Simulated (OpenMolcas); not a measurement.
# C7H16: energy and gradient calculation (part 1 of 2)

The run: energy and gradient calculation of C7H16. Method and program: S12h/ANO-L-VDZ, RKS (OpenMolcas 26.06).

The geometry comes from this level: PBE0-D4/def2-TZVP.

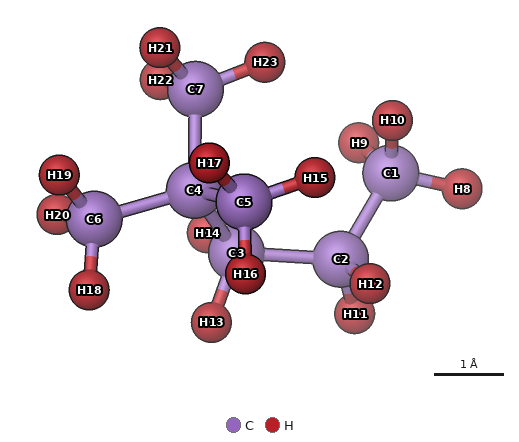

Fig. 1: The structure as given in the input (ball-and-stick view, seen at a tilt; atoms are numbered from 1 in the order of the input).

### The input
```
&GATEWAY
Coord
struct.xyz
Basis
ANO-L-VDZ
Group
NoSym
&SEWARD
&SCF
KSDFT
S12H
Thresholds
0.001 0.1 0.1 1
PrOrbitals
1 1
&ALASKA
```

### File struct.xyz
```
23

C      1.915800    -1.580200     0.301900
C      0.510900    -1.791600    -0.241100
C     -0.160300    -0.592900    -0.906000
C     -0.524700     0.639700    -0.056100
C     -1.167800     0.224500     1.263300
C     -1.530700     1.465100    -0.858000
C      0.690700     1.524600     0.219400
H      2.373700    -2.536600     0.566200
H      2.560200    -1.097500    -0.438400
H      1.925000    -0.961400     1.200700
H      0.549600    -2.588000    -0.992400
H     -0.133300    -2.177200     0.556100
H     -1.090900    -0.960500    -1.354800
H      0.460400    -0.255400    -1.746000
H     -0.464500    -0.308400     1.907800
H     -2.030200    -0.427400     1.095100
H     -1.516900     1.103600     1.812400
H     -2.451500     0.901900    -1.034000
H     -1.793700     2.385000    -0.328000
H     -1.118400     1.746000    -1.831700
H      0.386200     2.432400     0.748700
H      1.169000     1.830500    -0.715500
H      1.441500     1.024000     0.830400
```

Run on 1 thread of Arm Neoverse V1, 24 GiB of memory available, shared host.

Command:
```bash
export MOLCAS_MEM=1860
pymolcas job.inp > job.log
```

### What the program printed
```
--- Start Module: gateway ---

                                              &GATEWAY

                       available to each process: 1.9 GB of memory, 1 thread

++    Symmetry information:
      ---------------------

                    Character Table for C1

                             E
                    a        1  x, y, xy, Rz, z, xz, Ry, yz, Rx, I
--

++    Basis set information:
      ----------------------

      Basis set label: C.ANO-L...3S2P.

      Electronic valence basis set:
      ------------------
      Associated Effective Charge   6.000000 au
      Associated Actual Charge      6.000000 au
      Nuclear Model: Point charge

      Shell  nPrim  nBasis  Cartesian Spherical Contaminant
         s      14       3        X
         p       9       2        X

      Basis set label: H.ANO-L...2S.

      Electronic valence basis set:
      ------------------
      Associated Effective Charge   1.000000 au
      Associated Actual Charge      1.000000 au
      Nuclear Model: Point charge

      Shell  nPrim  nBasis  Cartesian Spherical Contaminant
         s       8       2        X
--

++    Molecular structure info:
      -------------------------

                    ************************************************
                    **** Cartesian Coordinates / bohr, angstrom ****
                    ************************************************

     Center  Label                x              y              z                     x              y              z
        1      C1               3.620337      -2.986145       0.570508              1.915800      -1.580200       0.301900
        2      C2               0.965461      -3.385633      -0.455613              0.510900      -1.791600      -0.241100
        3      C3              -0.302923      -1.120419      -1.712092             -0.160300      -0.592900      -0.906000
        4      C4              -0.991539       1.208858      -0.106014             -0.524700       0.639700      -0.056100
        5      C5              -2.206822       0.424244       2.387291             -1.167800       0.224500       1.263300
        6      C6              -2.892604       2.768638      -1.621385             -1.530700       1.465100      -0.858000
        7      C7               1.305234       2.881076       0.414606              0.690700       1.524600       0.219400
        8      H8               4.485643      -4.793479       1.069963              2.373700      -2.536600       0.566200
        9      H9               4.838077      -2.073974      -0.828456              2.560200      -1.097500      -0.438400
       10      H10              3.637723      -1.816783       2.268994              1.925000      -0.961400       1.200700
       11      H11              1.038593      -4.890611      -1.875364              0.549600      -2.588000      -0.992400
       12      H12             -0.251900      -4.114312       1.050877             -0.133300      -2.177200       0.556100
       13      H13             -2.061502      -1.815082      -2.560201             -1.090900      -0.960500      -1.354800
       14      H14              0.870030      -0.482636      -3.299462              0.460400      -0.255400      -1.746000
       15      H15             -0.877778      -0.582792       3.605220             -0.464500      -0.308400       1.907800
       16      H16             -3.836522      -0.807669       2.069439             -2.030200      -0.427400       1.095100
       17      H17             -2.866526       2.085502       3.424940             -1.516900       1.103600       1.812400
       18      H18             -4.632664       1.704344      -1.953977             -2.451500       0.901900      -1.034000
       19      H19             -3.389602       4.506997      -0.619830             -1.793700       2.385000      -0.328000
       20      H20             -2.113470       3.299462      -3.461411             -1.118400       1.746000      -1.831700
       21      H21              0.729812       4.596570       1.414838              0.386200       2.432400       0.748700
       22      H22              2.209090       3.459144      -1.352099              1.169000       1.830500      -0.715500
       23      H23              2.724040       1.935080       1.569229              1.441500       1.024000       0.830400

                    *************************************************
                    **** InterNuclear Distances / bohr, angstrom ****
                    *************************************************

     Atom centers         bohr        angstrom
   23 H23       7 C7      2.059387        1.089781
   10 H10       1 C1      2.062175        1.091256
   15 H15       5 C5      2.064904        1.092700
    8 H8        1 C1      2.065107        1.092807
   18 H18       6 C6      2.066675        1.093637
   17 H17       5 C5      2.066810        1.093709
    9 H9        1 C1      2.066884        1.093748
   19 H19       6 C6
   22 H22       7 C7      2.066970        1.093793
   16 H16       5 C5      2.067484        1.094066
   20 H20       6 C6
   21 H21       7 C7
   12 H12       2 C2      2.069409        1.095084
   11 H11       2 C2      2.070266        1.095537
   13 H13       3 C3      2.072305        1.096616
   14 H14       3 C3      2.074206        1.097622
    2 C2        1 C1      2.874175        1.520948
    5 C5        4 C4      2.882551        1.525380
    3 C3        2 C2      2.884222        1.526264
    7 C7        4 C4      2.888343        1.528445
    6 C6        4 C4      2.888479        1.528517
    4 C4        3 C3      2.911908        1.540915
   12 H12      11 H11     3.291033        1.741540
   14 H14      13 H13     3.303907        1.748352
   10 H10       8 H8      3.319242        1.756467
   23 H23      21 H21     3.329311        1.761796
   10 H10       9 H9      3.331846        1.763137
   17 H17      15 H15     3.332778        1.763630
   23 H23      22 H22     3.334981        1.764796
    9 H9        8 H8      3.335253        1.764940
   22 H22      21 H21     3.337355        1.766052
   17 H17      16 H16     3.338969        1.766906
   20 H20      19 H19     3.340844        1.767898
   20 H20      18 H18     3.341122        1.768046
   16 H16      15 H15     3.341161        1.768066
   19 H19      18 H18     3.343653        1.769385
   23 H23      10 H10     3.924405        2.076706
   11 H11       3 C3      4.005081        2.119398
   13 H13       2 C2      4.007297        2.120570
   11 H11       1 C1      4.034189        2.134801
   13 H13       4 C4      4.038820        2.137252
   12 H12       1 C1      4.061741        2.149381
   14 H14       2 C2      4.064969        2.151089
   14 H14       4 C4      4.065059        2.151136
   12 H12       3 C3      4.074309        2.156032
    8 H8        2 C2      4.086697        2.162587
   17 H17       4 C4      4.092885        2.165862
   21 H21       4 C4      4.092998        2.165921
    9 H9        2 C2      4.105681        2.172633
   22 H22       4 C4      4.106159        2.172886
   20 H20       4 C4      4.109507        2.174657
   19 H19       4 C4      4.110040        2.174940
   16 H16       4 C4      4.110097        2.174970
   18 H18       4 C4      4.113181        2.176602
   15 H15       4 C4      4.122645        2.181610
   10 H10       2 C2      4.126228        2.183506
   23 H23       4 C4      4.139972        2.190779
   18 H18      13 H13     4.400538        2.328665
   15 H15      12 H12     4.403183        2.330064
   13 H13      11 H11     4.420235        2.339087
   11 H11       8 H8      4.535034        2.399837
   21 H21      19 H19     4.595375        2.431768
   22 H22      14 H14     4.595969        2.432082
   14 H14      11 H11     4.635376        2.452935
   13 H13      12 H12     4.647687        2.459450
    7 C7        6 C6      4.666877        2.469605
    6 C6        3 C3      4.673268        2.472987
   12 H12      10 H10     4.678848        2.475940
    6 C6        5 C5      4.694248        2.484089
    7 C7        5 C5      4.718268        2.496800
   19 H19      17 H17     4.743143        2.509963
   13 H13       6 C6      4.752114        2.514711
    5 C5        3 C3      4.776584        2.527659
   12 H12       8 H8      4.786016        2.532651
    7 C7        3 C3      4.808427        2.544510
   18 H18      16 H16     4.809566        2.545113
   22 H22      20 H20     4.812402        2.546614
   20 H20      14 H14     4.819934        2.550599
   21 H21      17 H17     4.824896        2.553225
   23 H23      15 H15     4.843349        2.562990
   11 H11       9 H9      4.844124        2.563400
   15 H15      10 H10     4.868057        2.576065
    3 C3        1 C1      4.907461        2.596916
   14 H14       9 H9      4.937978        2.613065
   16 H16      12 H12     4.982054        2.636390
    4 C4        2 C2      5.006138        2.649134
   14 H14       7 C7      5.029738        2.661623
   16 H16      13 H13     5.059560        2.677404
   21 H21       6 C6      5.067730        2.681727
   19 H19       7 C7      5.074954        2.685550
   20 H20       3 C3      5.086604        2.691715
   17 H17       6 C6      5.092421        2.694793
   23 H23       1 C1      5.100906        2.699283
   12 H12       5 C5      5.119200        2.708964
   23 H23       9 H9      5.127432        2.713320
   18 H18       5 C5      5.135170        2.717415
   22 H22       6 C6      5.155249        2.728040
   18 H18       3 C3      5.175369        2.738687
   16 H16       3 C3      5.184989        2.743778
   20 H20       7 C7      5.185180        2.743879
   15 H15       7 C7      5.190755        2.746829
   20 H20      13 H13     5.193596        2.748333
   21 H21       5 C5      5.194015        2.748554
   17 H17       7 C7      5.205634        2.754703
   19 H19       5 C5      5.206786        2.755312
   23 H23       5 C5      5.221614        2.763159
   16 H16       6 C6      5.225240        2.765078
   22 H22       3 C3      5.235666        2.770595
   14 H14       6 C6      5.248251        2.777255
   15 H15       2 C2      5.267240        2.787303
    9 H9        3 C3      5.302826        2.806135
   14 H14       1 C1      5.367347        2.840278
   15 H15       3 C3      5.375249        2.844459
   23 H23       3 C3      5.409773        2.862728
   13 H13       5 C5      5.432621        2.874819
   12 H12       4 C4      5.497417        2.909108
   10 H10       7 C7      5.563195        2.943916
   10 H10       3 C3      5.644702        2.987048
--

            Nuclear Potential Energy            340.69577422 au

--- Stop Module: gateway /rc=_RC_ALL_IS_WELL_ ---

--- Start Module: seward ---

                                              &SEWARD

                       available to each process: 1.9 GB of memory, 1 thread

               SEWARD will generate:
                  Multipole Moment integrals up to order  2
                  Kinetic Energy integrals
                  Nuclear Attraction integrals (point charge)
                  One-Electron Hamiltonian integrals
                  Velocity integrals
                  Orbital angular momentum around ( -0.0552  -0.0230  -0.0574 )
                  Velocity quadrupole around ( -0.0552  -0.0230  -0.0574 )
                  Two-Electron Repulsion integrals

                   Integrals are discarded if absolute value <: 1.00E-14
                   Integral cutoff threshold is set to       <: 1.00E-16

            Nuclear Potential Energy            340.69577422 au

      Basis set specifications :
      Symmetry species         a
      Basis functions           95

--- Stop Module: seward /rc=_RC_ALL_IS_WELL_ ---
--- Module seward spent 15 seconds ---

--- Start Module: scf ---

                                                &SCF

                       available to each process: 1.9 GB of memory, 1 thread

 ###############################################################################
 ###     Minimized-density-differences option turned off!                    ###
 ###############################################################################
++    Input section:
      --------------

      Header of the integral files:

      Cartesian coordinates in angstrom:
      -----------------------------------------------------
      No.  Label        X            Y            Z
      -----------------------------------------------------
       1   C1         1.91580000  -1.58020000   0.30190000
       2   C2         0.51090000  -1.79160000  -0.24110000
       3   C3        -0.16030000  -0.59290000  -0.90600000
       4   C4        -0.52470000   0.63970000  -0.05610000
       5   C5        -1.16780000   0.22450000   1.26330000
       6   C6        -1.53070000   1.46510000  -0.85800000
       7   C7         0.69070000   1.52460000   0.21940000
       8   H8         2.37370000  -2.53660000   0.56620000
       9   H9         2.56020000  -1.09750000  -0.43840000
      10   H10        1.92500000  -0.96140000   1.20070000
      11   H11        0.54960000  -2.58800000  -0.99240000
      12   H12       -0.13330000  -2.17720000   0.55610000
      13   H13       -1.09090000  -0.96050000  -1.35480000
      14   H14        0.46040000  -0.25540000  -1.74600000
      15   H15       -0.46450000  -0.30840000   1.90780000
      16   H16       -2.03020000  -0.42740000   1.09510000
      17   H17       -1.51690000   1.10360000   1.81240000
      18   H18       -2.45150000   0.90190000  -1.03400000
      19   H19       -1.79370000   2.38500000  -0.32800000
      20   H20       -1.11840000   1.74600000  -1.83170000
      21   H21        0.38620000   2.43240000   0.74870000
      22   H22        1.16900000   1.83050000  -0.71550000
      23   H23        1.44150000   1.02400000   0.83040000
      -----------------------------------------------------
      Nuclear repulsion energy =  340.69577422
--

++    Orbital specifications:
      -----------------------

      Symmetry species               1
                                     a
      Frozen orbitals                0
      Occupied orbitals             29
      Secondary orbitals            66
      Deleted orbitals               0
      Total number of orbitals      95
      Number of basis functions     95
--

      Molecular charge                           0.000

      Numerical integration parameters
      --------------------------------
      Radial quadrature type:                         MHL
      Size of radial grid:                            75
      Lebedev angular grid:                           29
      Angular grid pruned with the crowding factor:  3.00E+00
                                 and fading factor:  6.00E+00
      Screening threshold for integral computation:   1.00E-11
      Radial quadrature accuracy:                     1.00E-25
      Maximum batch size:                             128
      AO values are stored on disk
      The same grid will be used for all iterations.

      DFT functional specifications
      -----------------------------
      Using Libxc version: 6.2.2
      Please cite the following reference:
      S. Lehtola, C. Steigemann, M. J.T. Oliveira, and M. A.L. Marques.,  SoftwareX 7, 1–5 (2018) doi:10.1016/j.softx.2017.11.002

      * Swart 2012 hybrid exchange
        - M. Swart.,  Chem. Phys. Lett. 580, 166 - 171 (2013) doi:10.1016/j.cplett.2013.06.045
      * Perdew, Burke & Ernzerhof
        - J. P. Perdew, K. Burke, and M. Ernzerhof.,  Phys. Rev. Lett. 77, 3865 (1996) doi:10.1103/PhysRevLett.77.3865
        - J. P. Perdew, K. Burke, and M. Ernzerhof.,  Phys. Rev. Lett. 78, 1396 (1997) doi:10.1103/PhysRevLett.78.1396

++    Optimization specifications:
      ----------------------------

      SCF Algorithm: Conventional
      D(i)-D(i-1) density differences are used
      Number of density matrices in core                 5
      Maximum number of NDDO SCF iterations            400
      Maximum number of HF SCF iterations              400
      Threshold for SCF energy change             1.00E-03
      Threshold for density matrix                1.00E-01
      Threshold for Fock matrix                   1.00E-01
      Threshold for linear dependence             1.00E-09
      Threshold at which DIIS is turned on        1.50E-01
      Maximum depth in the DIIS procedure                5
      Maximum depth in the BFGS Hessian update          30
      Threshold at which QNR/C2DIIS is turned on  7.50E-02
      Threshold for Norm(delta) (QNR/C2DIIS)      1.00E+00
      All orbitals punched on: SCFORB
--

      Input vectors read from INPORB
      Orbital file label: *Guess orbitals
```

The OpenMolcas run behind this (23 atoms in its input) needed 2.3 min of wall time on one thread of Arm Neoverse V1. The machine was shared with other jobs.
